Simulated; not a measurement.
# TiW5C6: the cost of one run

Program: an electronic-structure code. Level of theory: DFT PBE, scalar-relativistic, plane waves, PAW. These are calculated values, not measurements.

## Step 1: The starting structure

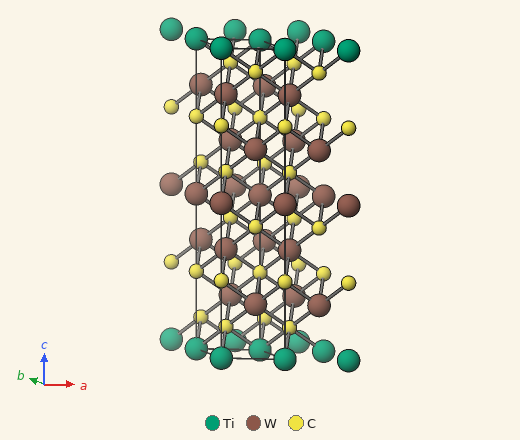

Start, viewed slightly off an axis; titanium teal, tungsten brown, carbon yellow. 2×2×1 cells are drawn. Atoms on the faces are drawn again on the opposite ones.

Coordinates:

```cif
data_structure
_symmetry_space_group_name_H-M 'P-3m1'
_symmetry_Int_Tables_number 164
_cell_length_a 3.4734
_cell_length_b 3.4734
_cell_length_c 17.0163
_cell_angle_alpha 90.000
_cell_angle_beta 90.000
_cell_angle_gamma 120.000
_cell_volume 177.79
loop_
_atom_site_label
_atom_site_type_symbol
_atom_site_symmetry_multiplicity
_atom_site_Wyckoff_symbol
_atom_site_fract_x
_atom_site_fract_y
_atom_site_fract_z
_atom_site_occupancy
Ti1 Ti 1 a 0.00000 0.00000 0.00000 1
W1 W 2 d 0.33333 0.66667 0.83333 1
W2 W 2 d 0.66667 0.33333 0.66667 1
W3 W 1 b 0.00000 0.00000 0.50000 1
C1 C 2 d 0.66667 0.33333 0.91667 1
C2 C 2 c 0.00000 0.00000 0.75000 1
C3 C 2 d 0.33333 0.66667 0.58333 1
```

The start is an ordering of an alloy on its end members' structure types: elements ordered on the sites of the TiC type, W/Ti on Ti (P-3m1, No. 164).

## Step 2: The guess as it stands, on a coarse mesh

File input.yaml:

```yaml
crystal:
  lattice:
    - [3.47342867, 0.0, 0.0]
    - [-1.73671433, 3.00807746, 0.0]
    - [0.0, 0.0, 17.01625578]
  atoms:
    - { symbol: Ti, position: [0.0, 0.0, 0.0] }
    - { symbol: W, position: [0.33333333, 0.66666667, 0.83333333] }
    - { symbol: W, position: [0.66666667, 0.33333333, 0.66666667] }
    - { symbol: W, position: [0.0, 0.0, 0.5] }
    - { symbol: W, position: [0.33333333, 0.66666667, 0.33333333] }
    - { symbol: W, position: [0.66666667, 0.33333333, 0.16666667] }
    - { symbol: C, position: [0.66666667, 0.33333333, 0.91666667] }
    - { symbol: C, position: [0.0, 0.0, 0.75] }
    - { symbol: C, position: [0.33333333, 0.66666667, 0.58333333] }
    - { symbol: C, position: [0.66666667, 0.33333333, 0.41666667] }
    - { symbol: C, position: [0.0, 0.0, 0.25] }
    - { symbol: C, position: [0.33333333, 0.66666667, 0.08333333] }
basis:
  ecutwfc: 420
kpoints:
  mp_grid: { grid: [6, 6, 1] }
hamiltonian:
  xc: pbe
scf:
  occupations: { method: gaussian, width: 0.1 }
  lower_state_search: "off"
output:
  forces: true
  stress: true
  eigenvalues: true
```

On the command line:

```console
$ dft run input.yaml --threads 1 --pin off --max-ram 2560MiB --backend cpu --events-out ev --progress --plain --runs-dir out
```

What time and memory should one allow on 1 thread of Arm Neoverse V2, shared host?

About 4.4 s, with a peak of 0.43 GiB.
